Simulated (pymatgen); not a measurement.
# CrAg₂O₄: X-ray and neutron lines compared

CrAg₂O₄ (space group Pnma, No. 62), with a = 10.063 Å, b = 7.029 Å and c = 5.540 Å. Both patterns were computed from this one structure by kinematic theory, for Cu Kα₁ radiation (1.5406 Å) and neutrons of 1 Å (nuclear scattering alone). The axis Q = 4π sin θ/λ doesn’t depend on the wavelength, so lines of the same planes stand at the same place.

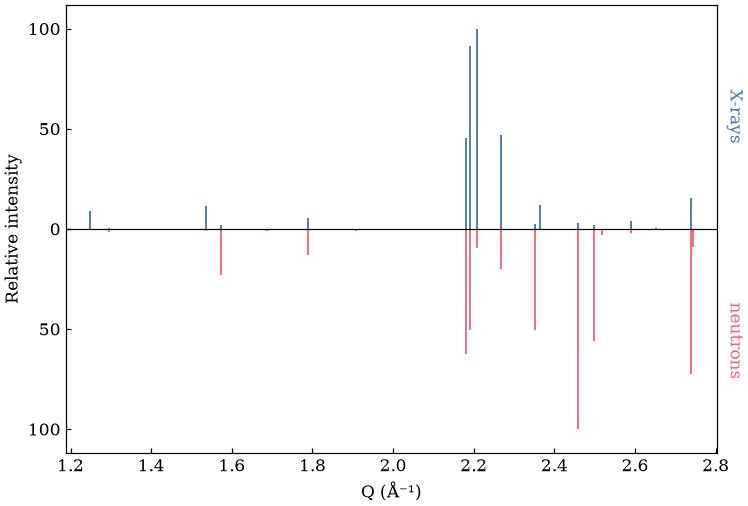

In the range that both cover, (121) (d = 2.846 Å) is the strongest line with X-rays and (221) (d = 2.556 Å) with neutrons. (221) goes from 3 % with X-rays to 100 % with neutrons. (121) goes from 100 % with X-rays to 10 % with neutrons. X-rays scatter from electrons, so Ag with 47 of them outweighs O with 8, and the atoms' scattering falls off towards high Q. Neutrons scatter from nuclei, without such a fall-off, and with scattering lengths that have nothing to do with the number of electrons: 5.9 fm for Ag, 3.6 fm for Cr and 5.8 fm for O. Both patterns are scaled to their strongest line in the range shown; lines under about 0.5 % are missing.

Run times and hardware (pymatgen, CrAg2O4), all on 1 thread of Arm Neoverse N1, shared host:

| run | wall time |
| --- | --- |
| X-ray powder pattern | 2.5 s |
| neutron powder pattern | 2.6 s |
